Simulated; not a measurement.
# Atoms in CuN₂O₆

CuN₂O₆ in the orthorhombic space group Pmn2₁, with a = 11.205 Å, b = 5.102 Å and c = 8.529 Å. Cell and atoms were relaxed with PBEsol.

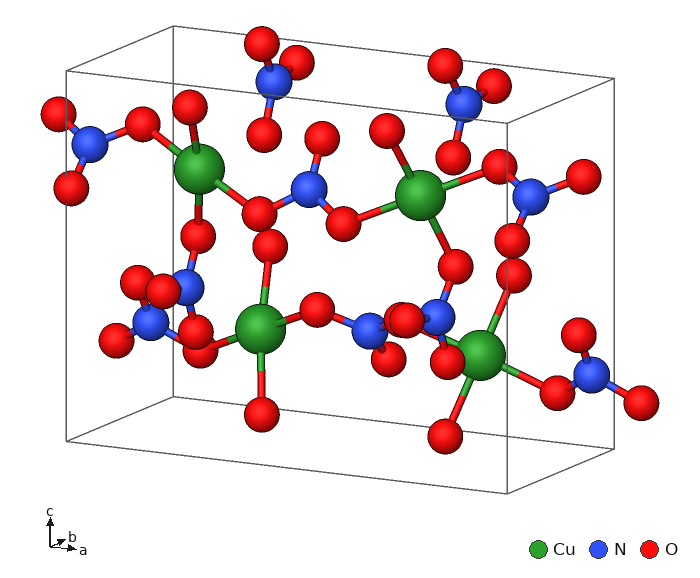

Thin lines mark the conventional cell. Atoms beyond the cell are drawn where they complete the neighbours of those inside.

Each Cu has four O neighbours, 1.95–1.98 Å away, in a flat square. Each N has three O neighbours, 1.21–1.28 Å away, in a flat triangle. The bonds drawn link the atoms into layers; none run from one layer to the next.

The conventional cell holds 4 formula units in 487.6 Å³, which makes a density of 2.55 g/cm³. The structure is taken as given: this run doesn't tell whether it is the form that the compound takes at room conditions.

The run (cell relaxation, PBEsol, spin-polarised, CuN2O6, 36 atoms, k-mesh 4×8×5, cutoff 420 eV) took 13 min on 8 threads of AMD EPYC 9R45 (Zen 5), shared host.
